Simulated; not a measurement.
**Run report: Mn3B4, single-point calculation**

The run: single-point calculation of Mn3B4 (7 atoms in the cell). Method and program: DFT PBE, scalar-relativistic, plane waves, PAW, spin-polarised.

The structure derives from an entry of the Crystallography Open Database. Figures and captions count atoms from 1; the log counts them from 0 in places.

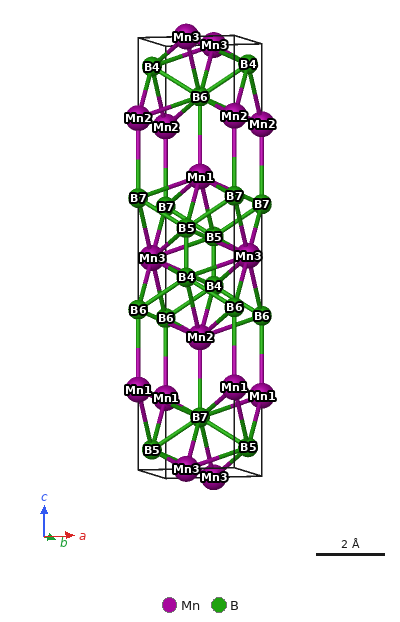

Fig. 1: The structure (ball-and-stick view of the cell 2 times as large as that of the calculation, set on its symmetry axes, seen at an oblique angle; atoms are numbered from 1 in the order of the input). An atom can appear more than once, as a periodic image.

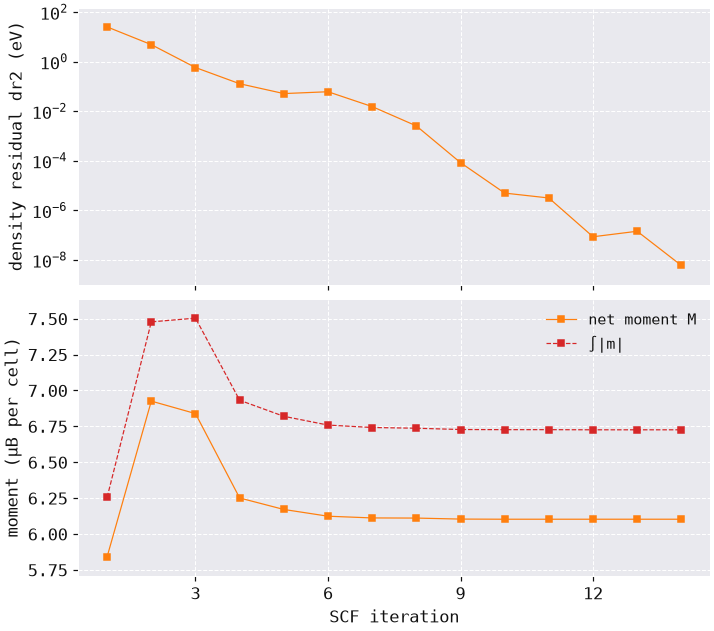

Fig. 2: Convergence of the self-consistent field: density residual dr2 and magnetic moment against the SCF iteration. The residual falls almost steadily, with no more than small rises. The net moment goes from 5.8 to 6.1 μB per cell.

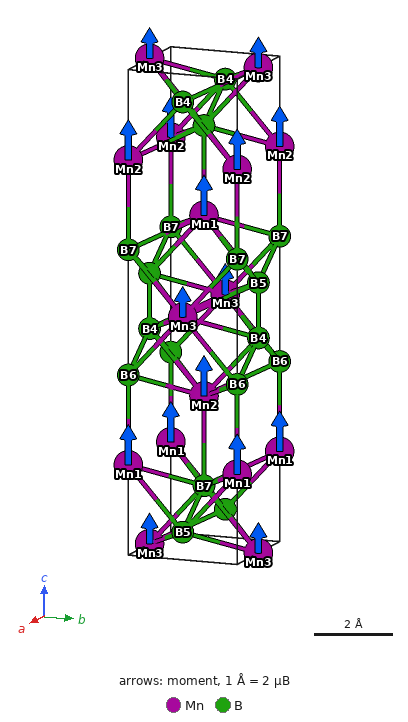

Fig. 3: Magnetic moments of the sites as blue arrows (ball-and-stick view of the cell 2 times as large as that of the calculation, set on its symmetry axes, seen slightly off an axis; atoms are numbered from 1 in the order of the input); small moments hardly show. The run is collinear, so the axis drawn is arbitrary. Site moments: Mn1, Mn2 (2.18 μB); Mn3 (1.66 μB); B6, B7 (−0.06 μB). They are counted near the atoms and needn't add up to the moment of the cell.

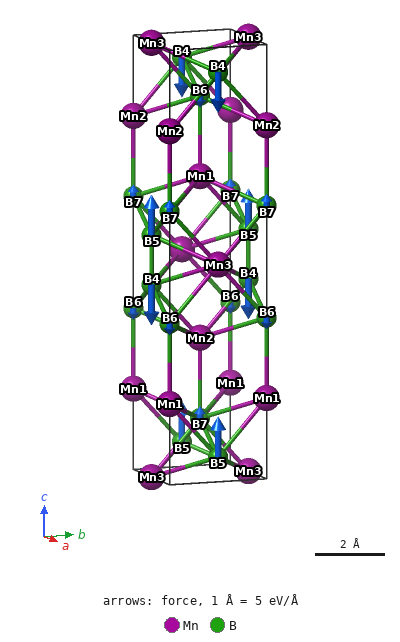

Fig. 4: Forces on the atoms as blue arrows (ball-and-stick view of the cell 2 times as large as that of the calculation, set on its symmetry axes, seen slightly off an axis; atoms are numbered from 1 in the order of the input); the smallest are left out. The largest act on B4, B5 (6.04 eV/Å). The geometry is not a stationary point of this energy.

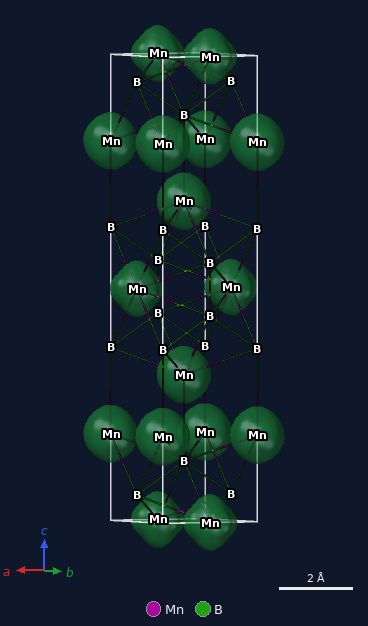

Fig. 5: Isosurface of the magnetisation density (up minus down) at +0.3 e/Å³ (green), seen at an oblique angle. Sticks mark near contacts. The outline is the cell set on symmetry axes. The cell of the calculation (7 atoms) carries 6.1 μB net. In a PAW calculation such maps are meaningful between the atoms, not at the nuclei.

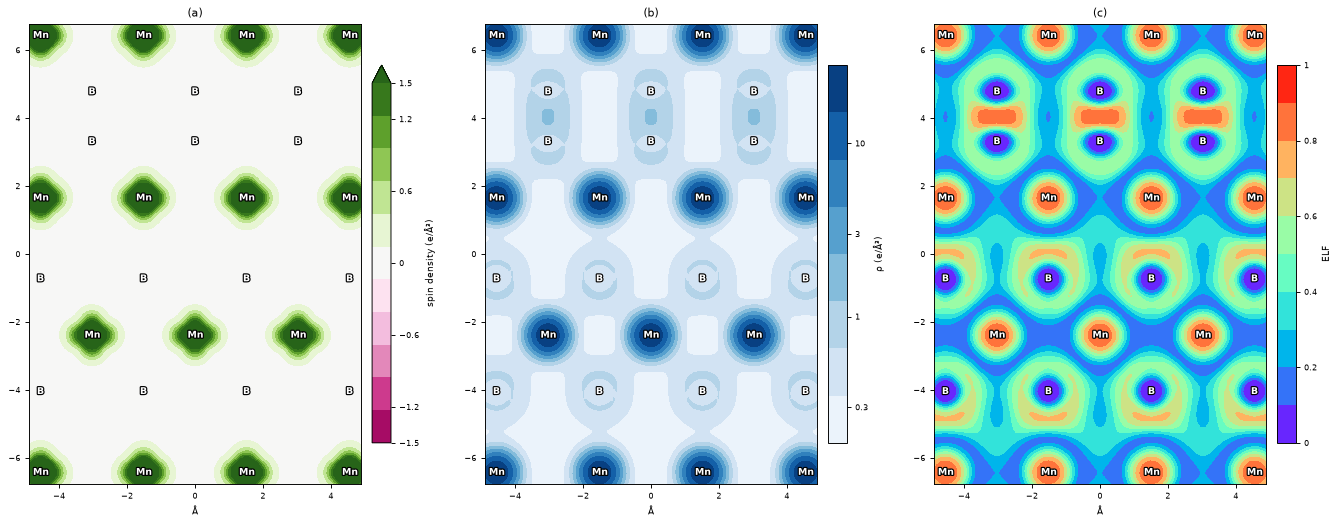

Fig. 6: (a) magnetisation density (up minus down); (b) valence charge density (pseudo); (c) electron localisation function on the (100) plane of the conventional cell. The section cuts through Mn and B sites. B–B (1.47 Å): ρ is about 1.3 e/Å³ halfway, a local maximum along the line; the ELF peaks at about 0.90 between the atoms, which marks a covalent bond. Mn–B (2.25 Å): the density is about 0.43 e/Å³ at the midpoint; the ELF is about 0.25 at the midpoint. Mn–B (2.38 Å): ρ at the midpoint is about 0.36 e/Å³; the ELF is about 0.35 at the midpoint. Away from the nuclei the density in this plane falls to 0.19 e/Å³ at its lowest. The strong features right at Mn lie inside the PAW spheres (semicore, d or f shells) and say nothing about bonding. The cell of the calculation (7 atoms) carries 6.1 μB net.

These pictures come from the run below.

**Input**
```yaml
crystal:
  lattice:
    - [2.96, 0.0, 0.0]
    - [0.0, -3.032, 0.0]
    - [-1.48, 1.516, -6.43]
  atoms:
    - { symbol: Mn, position: [0.814, 0.814, 0.628], spin: 4.0 }
    - { symbol: Mn, position: [0.186, 0.186, 0.372], spin: 4.0 }
    - { symbol: Mn, position: [0.5, 0.0, 0.0], spin: 4.0 }
    - { symbol: B, position: [0.057, 0.557, 0.114] }
    - { symbol: B, position: [0.943, 0.443, 0.886] }
    - { symbol: B, position: [0.629, 0.629, 0.258] }
    - { symbol: B, position: [0.371, 0.371, 0.742] }
magnetization:
  spin_polarized: true
basis:
  ecutwfc: 420
  fft_grid_basis: typed
kpoints:
  mp_grid: { grid: [12, 12, 12] }
hamiltonian:
  xc: pbe
  pseudopotentials: { kind: paw }
scf:
  occupations: { method: gaussian, width: 0.05 }
output:
  forces: true
  stress: true
  eigenvalues: true
  bader: true
  write_density: true
  volumetric_format: npy
  populations: true
  elf: true
```

Launched with:
```bash
dft run input.yaml --threads 2 --pin off --max-ram 4096MiB --backend cpu --events-out ev --progress --plain --runs-dir out
```

**Output**
```
Engine: dft, aarch64-unknown-linux-gnu
Pseudopotentials: kind: paw
Pseudopotential: Mn, paw, valence charge 15, recommended cutoff 420 eV (normal), Mn.paw
Pseudopotential: B, paw, valence charge 3, recommended cutoff 420 eV (normal), B.paw
Functional definition: PBE
  parameter kappa = 0.804
  parameter beta = 0.06672455060314922
  exchange = pbe_x(kappa = kappa, mu = beta*pi^2/3)
  correlation = pbe_c(beta = beta)
Crystal: 7 atoms, lattice volume = 57.707 Å³
Basis set: ecut = 420 eV, 1097 PW (Γ), exchange–correlation on 40×48×96 points (8 copies of the dense FFT grid, shifted against one another)
Bands: 42, of which v1, the nominal top of the filled ones, is band 29 counted from 1 (28 counted from 0)
Symmetry: 8 space group operations
Space group: Immm (ITA 71), of the structure as read, at distance tolerance 3.9e-5 Å
Magnetic group: BNS 71.533 (UNI 631), of the structure as read, at distance tolerance 3.9e-5 Å
k-points: 280 of 1728
Non-local potential: Mn, projectors of the file, l = 0: 3, l = 1: 2, l = 2: 3, l = 3: 1
Non-local potential: B, projectors of the file, l = 0: 2, l = 1: 2, l = 2: 1
PAW form: soft (Blöchl's): semilocal exchange-correlation on the pseudo side does not see the compensation charge
PAW one-centre angular grid: Mn, 590 points (default); XC on 64 Gauss nodes
PAW one-centre angular grid: B, 110 points (default); XC on 64 Gauss nodes
Initial density: superposition of atomic densities (chi_scale 0.1, normalization cell)
Starting moments: Σ|m| = 12 μB on 3 of 7 sites
Initial wavefunctions: pseudopotential atomic-orbital guess
Functional: x = pbe(κ = 0.804, μ = 0.2195149727645171), c = pbe(β = 0.06672455060314922)
SCF iter   1: F=—  HF=-12329.490177 eV  |F-HF|=—  |Δ(HF+E_count)|=         —  Δρ=2.28e-1 (↑2.28e-1 ↓8.54e-2)  dr2=2.49e1  dr2_m=1.13e1  M=5.842 μB ∫|m|=6.256 μB  β_m=0.30  ethr=3.10e-3  ⟨swp⟩=6.3  Hψ=87357  notcnv=0  defer=12
Mixer restart at iter 1: flushing history
preconditioner: auto → Kerker (q_TF=auto, 2.723 Å⁻¹)  [metal: Δε(μ)=0.004 eV  Ē_g=9.344 eV  σ=0.050 eV  W_gap=0.04  n_scr=20 (ndim 8)  ℏωp=28.1 eV  f_vac=0.000  D(μ)=5.11/eV (n_scr^D=56)]
spin=Collinear: Kerker preconditioning applied to the charge; magnetization (m = ρ↑ − ρ↓) channel mixes plain (no charge-response kernel on spin).
SCF iter   2: F=—  HF=-12320.994704 eV  |F-HF|=—  |Δ(HF+E_count)|=    8.50e0  Δρ=8.63e-2 (↑8.63e-2 ↓5.66e-2)  dr2=4.80e0  dr2_m=2.19e0  M=6.926 μB ∫|m|=7.478 μB  β_m=0.39  ethr=3.10e-3  ⟨swp⟩=3.0  Hψ=52146  notcnv=0  defer=2495
SCF iter   3: F=—  HF=-12320.367602 eV  |F-HF|=—  |Δ(HF+E_count)|=   6.27e-1  Δρ=4.25e-2 (↑2.78e-2 ↓4.25e-2)  dr2=5.72e-1  dr2_m=5.31e-1  M=6.839 μB ∫|m|=7.504 μB  β_m=0.67  ethr=3.10e-3  ⟨swp⟩=2.1  Hψ=33836  notcnv=0  defer=2500
SCF iter   4: F=—  HF=-12321.991730 eV  |F-HF|=—  |Δ(HF+E_count)|=    1.62e0  Δρ=2.09e-2 (↑1.39e-2 ↓2.09e-2)  dr2=1.27e-1  dr2_m=1.44e-1  M=6.251 μB ∫|m|=6.932 μB  β_m=0.83  ethr=1.00e-3  ⟨swp⟩=3.0  Hψ=48464  notcnv=0  defer=2498
SCF iter   5: F=—  HF=-12322.039553 eV  |F-HF|=—  |Δ(HF+E_count)|=         —  Δρ=1.05e-2 (↑8.04e-3 ↓1.05e-2)  dr2=5.09e-2  dr2_m=3.54e-2  M=6.171 μB ∫|m|=6.820 μB  β_m=0.83  ethr=2.22e-4  ⟨swp⟩=2.8  Hψ=43882  notcnv=0  defer=2534
Mixer restart at iter 5: flushing history
SCF iter   6: F=—  HF=-12322.043217 eV  |F-HF|=—  |Δ(HF+E_count)|=   3.66e-3  Δρ=1.11e-2 (↑1.11e-2 ↓3.07e-3)  dr2=6.04e-2  dr2_m=1.70e-2  M=6.124 μB ∫|m|=6.759 μB  β_m=0.79  ethr=8.94e-5  ⟨swp⟩=3.0  Hψ=48963  notcnv=0  defer=2534
SCF iter   7: F=—  HF=-12322.036089 eV  |F-HF|=—  |Δ(HF+E_count)|=   7.13e-3  Δρ=3.95e-3 (↑3.95e-3 ↓2.50e-3)  dr2=1.52e-2  dr2_m=1.94e-3  M=6.112 μB ∫|m|=6.742 μB  β_m=0.74  ethr=8.94e-5  ⟨swp⟩=2.8  Hψ=47423  notcnv=0  defer=2531
SCF iter   8: F=—  HF=-12322.033944 eV  |F-HF|=—  |Δ(HF+E_count)|=   2.14e-3  Δρ=1.49e-3 (↑1.49e-3 ↓1.20e-3)  dr2=2.53e-3  dr2_m=2.82e-4  M=6.111 μB ∫|m|=6.737 μB  β_m=0.73  ethr=2.67e-5  ⟨swp⟩=2.0  Hψ=29983  notcnv=0  defer=2532
SCF iter   9: F=—  HF=-12322.033448 eV  |F-HF|=—  |Δ(HF+E_count)|=   4.97e-4  Δρ=4.92e-4 (↑4.92e-4 ↓2.62e-4)  dr2=8.33e-5  dr2_m=5.01e-5  M=6.104 μB ∫|m|=6.728 μB  β_m=0.76  ethr=4.44e-6  ⟨swp⟩=2.1  Hψ=34594  notcnv=0  defer=2532
SCF iter  10: F=—  HF=-12322.033413 eV  |F-HF|=—  |Δ(HF+E_count)|=   3.46e-5  Δρ=1.15e-4 (↑1.15e-4 ↓4.61e-5)  dr2=4.92e-6  dr2_m=2.44e-6  M=6.103 μB ∫|m|=6.727 μB  β_m=0.88  ethr=1.46e-7  ⟨swp⟩=2.6  Hψ=34289  notcnv=0  defer=2532
SCF iter  11: F=—  HF=-12322.033414 eV  |F-HF|=—  |Δ(HF+E_count)|=   4.32e-7  Δρ=4.56e-5 (↑4.56e-5 ↓3.54e-5)  dr2=3.12e-6  dr2_m=1.57e-7  M=6.103 μB ∫|m|=6.727 μB  β_m=0.94  ethr=8.62e-9  ⟨swp⟩=2.1  Hψ=32180  notcnv=0  defer=2532
SCF iter  12: F=—  HF=-12322.033414 eV  |F-HF|=—  |Δ(HF+E_count)|=   1.50e-7  Δρ=5.05e-6 (↑5.05e-6 ↓4.53e-6)  dr2=8.52e-8  dr2_m=8.61e-10  M=6.103 μB ∫|m|=6.726 μB  β_m=0.97  ethr=5.47e-9  ⟨swp⟩=1.9  Hψ=28565  notcnv=0  defer=2532
SCF iter  13: F=—  HF=-12322.033414 eV  |F-HF|=—  |Δ(HF+E_count)|=   3.76e-9  Δρ=7.25e-6 (↑7.25e-6 ↓6.50e-6)  dr2=1.42e-7  dr2_m=2.18e-10  M=6.103 μB ∫|m|=6.726 μB  β_m=0.99  ethr=1.50e-10  ⟨swp⟩=2.2  Hψ=29200  notcnv=0  defer=2532
SCF iter  14: F=-12322.033414 eV  HF=-12322.033414 eV  |F-HF|=5.50e-9  |Δ(HF+E_count)|=   6.25e-9  Δρ=1.48e-6 (↑1.45e-6 ↓1.48e-6)  dr2=5.92e-9  dr2_m=2.05e-11  M=6.103 μB ∫|m|=6.726 μB  ethr=1.50e-10  ⟨swp⟩=8.4  Hψ=95757  notcnv=0
SCF 1 converged in 14 iterations: F = -12322.033414 eV  dr2 = 5.92e-9
  greatest PAW one-centre occupation: 1.000 electrons in one spin orbital (limit 2), on the Mn atom at site 2 (counted from 0), in its partial waves of l = 1
SCF converged after 14 iterations
Magnetization: 6.1031 μB (31.5515 up, 25.4485 down)
Absolute magnetization: 6.7271 μB (∫|ρ↑−ρ↓|, with the PAW one-centre terms)
Spin contamination: 0.1261 ħ² per cell (⟨S²⟩ above its minimum at these occupations)
Per-site moments (μB) at R_I (Å): [(2.177290247670795, 0.9247707515679562), (2.1772902476707947, 0.9247707515679562), (1.6591217331322972, 0.9247707515679562), (-0.006476005177434975, 0.6047414999999999), (-0.00647600517743506, 0.6047414999999999), (-0.06372059489309323, 0.720131891644857), (-0.06372059489309326, 0.7201318916448571)]
Free energy (F): -12322.033414 eV
Harris-Foulkes:  -12322.033414 eV  (|F-HF|=5.50e-9)
Internal energy: -12322.029132 eV  (E = F + TS)
E sigma→0 (E₀):  -12322.031273 eV
Entropy (-TS):   -0.004282 eV (-0.612 meV/atom)
Fermi energy:    16.754654 eV
--- Per-component energies (eV) ---
  E_band       = -531.555709
  E_kinetic    = 1125.171533
  E_local      = -5739.007835  (includes V_loc(G=0)·N_el)
  E_nonlocal   = 768.248300
  E_hartree    = 2409.020855
  E_xc         = -476.107263
  E_vxc        = -597.940613  (∫ρ·V_xc dr)
  E_paw        = -4214.353261  (= ΣΔE_a)
  E_vpaw       = -906.063188  (= ΣTr[D̂ρ^β])
  E_aug_tail   = -0.000043  (compensation charges beyond the density's cutoff)
  E_ewald      = -6195.001417
  E_smearing   = -0.004282  (= −TS)
  E_closure    = -0.000000  (closes the sum)
  Σ components = -12322.033414   (vs F -12322.033414, Δ=0.00e0)
--- Forces (eV/Å), atoms counted from 1 ---
  atom   1  Mn     0.00000000     0.00000000    -0.25650576
  atom   2  Mn     0.00000000     0.00000000     0.25650576
  atom   3  Mn    -0.00000000     0.00000000     0.00000000
  atom   4  B      0.00000000     0.00000000    -6.04430635
  atom   5  B      0.00000000     0.00000000     6.04430635
  atom   6  B      0.00000000     0.00000000    -1.74663458
  atom   7  B      0.00000000     0.00000000     1.74663458
  max |Σ_I F_I| component: 2.22e-16 eV/Å
--- Stress (GPa, compression-positive) ---
       -2.428032       0.000000       0.000000
        0.000000      -9.622735       0.000000
        0.000000       0.000000      16.147846
  P = ⅓ Tr σ = 1.3657 GPa (13.657 kbar)
--- Band table (eV; the first three rows and the last of 560) ---
  k-point 0 ↑: bands = ["-63.7812", "-63.5705", "-63.5333", "-32.6760", "-32.5258", "-32.4497", "-32.3980", "-32.3082", "-32.2980", "-32.2666", "-32.2193", "-32.2139", "2.2292", "5.4258", "7.2185", "11.7393", "12.1523", "12.6871", "12.7728", "12.9444", "12.9919", "13.0245", "13.1641", "13.9492", "15.0580", "15.1879", "15.4225", "15.4850", "15.8875", "16.1459", "16.6017", "17.0323", "17.5177", "17.5447", "19.2936", "19.4163", "21.9691", "23.6946", "23.8013", "24.1275", "24.7250", "25.5024"]
  k-point 1 ↑: bands = ["-63.7812", "-63.5705", "-63.5333", "-32.6760", "-32.5258", "-32.4522", "-32.3944", "-32.3081", "-32.2979", "-32.2677", "-32.2193", "-32.2140", "2.2377", "5.3641", "7.2997", "11.6838", "12.1997", "12.6928", "12.7675", "12.9230", "12.9723", "13.0207", "13.1666", "13.9705", "15.0613", "15.2149", "15.4173", "15.4765", "15.8717", "16.1480", "16.5614", "16.9891", "17.4337", "17.6150", "19.3865", "19.5074", "21.9445", "23.6941", "23.7003", "24.1218", "24.7362", "25.4881"]
  k-point 2 ↑: bands = ["-63.7812", "-63.5706", "-63.5333", "-32.6760", "-32.5258", "-32.4580", "-32.3854", "-32.3081", "-32.2977", "-32.2710", "-32.2194", "-32.2141", "2.2614", "5.2137", "7.5062", "11.5611", "12.2941", "12.7092", "12.7535", "12.8656", "12.9219", "13.0091", "13.1730", "14.0288", "15.0707", "15.2947", "15.4025", "15.4530", "15.8289", "16.1535", "16.4729", "16.8841", "17.2211", "17.7879", "19.6296", "19.7406", "21.8695", "23.4455", "23.6925", "24.1070", "24.7676", "25.4443"]
  k-point 279 ↓: bands = ["-61.8341", "-60.9984", "-60.9984", "-30.8547", "-30.7160", "-30.5085", "-29.9310", "-29.9305", "-29.8430", "-29.8405", "-29.7342", "-29.7317", "5.9620", "7.4652", "8.4600", "9.2246", "11.1889", "11.2277", "12.0337", "12.0662", "12.9910", "13.0782", "13.1850", "15.3021", "15.3127", "17.8139", "18.2572", "18.4595", "18.5111", "18.7881", "18.8561", "18.9509", "19.6412", "19.9263", "20.0748", "21.2470", "21.6015", "21.9356", "23.3243", "24.8941", "25.1381", "25.1876"]
--- Löwdin populations: 7 sites ---
  site symbol       q [e]    m [muB]
     0     Mn     14.2813     2.3674
     1     Mn     14.2813     2.3674
     2     Mn     14.1688     1.7624
     3      B      3.4380    -0.0199
     4      B      3.4380    -0.0199
     5      B      3.5701    -0.1627
     6      B      3.5701    -0.1627
  spilling = 0.004426 (of n_electrons = 57.000000)
--- Bader charges: 7 sites ---
  site symbol  charge [e]  shift [e] shared [e]    m [muB]
     0     Mn      0.6375     0.0027     0.6375     2.3038
     1     Mn      0.6376     0.0027     0.6376     2.3038
     2     Mn      0.8601     0.0032     0.7851     1.7415
     3      B     -0.0089     0.0027    -0.3876    -0.0178
     4      B     -0.0089     0.0027    -0.3876    -0.0178
     5      B     -0.6425     0.0030    -0.6425    -0.1102
     6      B     -0.6425     0.0030    -0.6425    -0.1102
  maxima off the nuclei: 1, with 0.8323 electrons
  on the straight line to a nucleus their density falls by 4.7e-3 of itself; PAW files or a low cutoff
  can make one that falls by little (a run on other files and one at a higher cutoff tell): if they did, read the shared
  charge, to which what the maxima have on the atom's side is counted
  estimated error of the sums over rays = 1.0e-3 e
```

**Results in brief**

```csv
quantity,value
outcome,converged
space group (tolerance 0.01 Å),Immm (71)
electrons treated,57
free energy,−12322.0334 eV
Fermi energy,16.755 eV
gap on the k-point mesh,none (metallic)
net moment of the cell,6.10 μB
integrated absolute moment,6.73 μB
pressure,1.37 GPa
largest force (length of the vector),6.044 eV/Å
hardware,"2 threads of Arm Neoverse N1, 98 GiB of memory available, shared host"
wall time,3.8 min (CPU time 7.5 min)
peak memory,1.1 GiB
```
